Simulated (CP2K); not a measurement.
# BN (slab): what the fields show

```
CELL_PARAMETERS angstrom
2.50171 0.00000 0.00000
1.24929 2.16744 0.00000
0.00000 0.00000 25.48595
ATOMIC_POSITIONS crystal
B 0.49995 0.49995 0.29428
N 0.83335 0.83335 0.29428
B 0.99995 0.99995 0.43143
N 0.33335 0.33335 0.43143
B 0.49995 0.49995 0.56857
N 0.83335 0.83335 0.56857
B 0.99995 0.99995 0.70572
N 0.33335 0.33335 0.70572
```

The calculation used Kohn-Sham DFT of a periodic cell, PBE, GTH-PBE with UZH-TZVP basis (CP2K 2026.2).

In a pseudopotential calculation such maps are meaningful between the atoms, not at the nuclei.

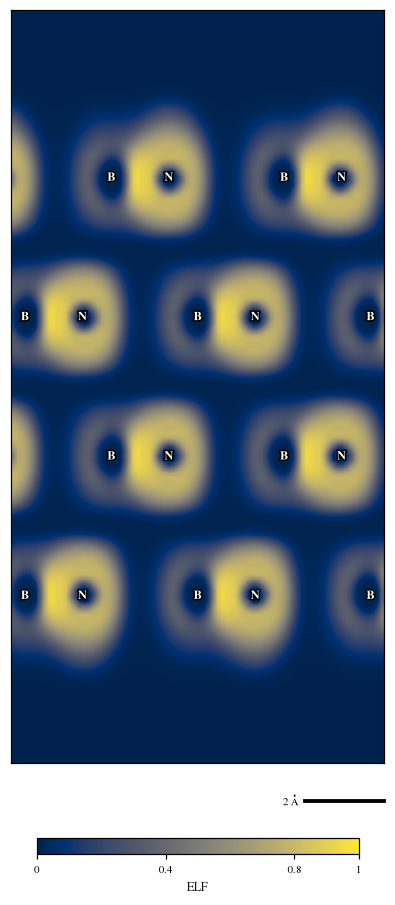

Figure 1. Electron localisation function on the (11̄0) plane of the calculation cell, a cut from vacuum to vacuum.

**Read the bonding off the picture.**

The section cuts through B and N sites. B–N (1.44 Å): the ELF peaks at about 0.95 between the atoms: a polar covalent bond.

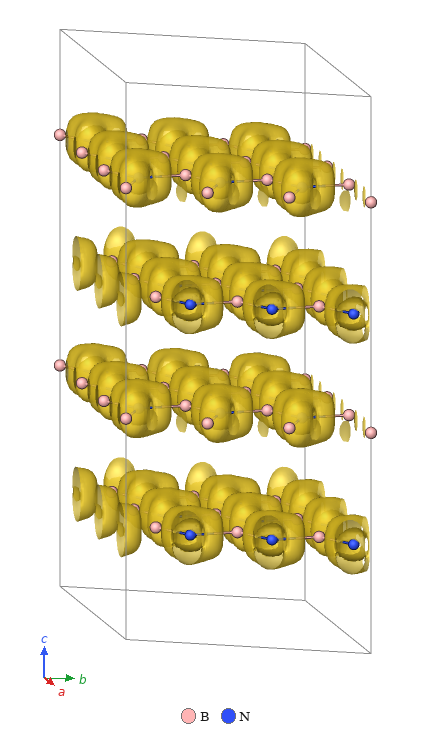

Figure 2. Isosurface of the electron localisation function at 0.75 (yellow), seen slightly off an axis. Only the valence region is drawn (cores and ρ < 0.01 e/Å³ removed). Sticks mark near contacts.

**Where are the electrons localised?**

The surface consists of four regions on N in which the atom's valence shell and bonds are merged, counted in one cell of 8 atoms. Counts are for one cell; the picture repeats the cell along the surface.

**Does the calculation make it a metal, or give it a gap?**

It is gapped, with a Kohn–Sham gap of 4.0 eV on the k-point mesh, an upper bound to the gap of this method.

Run time: the CP2K run behind this took 91 s (wall time) on 2 MPI ranks of Arm Neoverse V1. Launch command: `OMP_NUM_THREADS=1 mpirun -n 2 cp2k.psmp -i bn_workfunction.inp -o bn_workfunction.out`. The host was shared, so the time is rough.
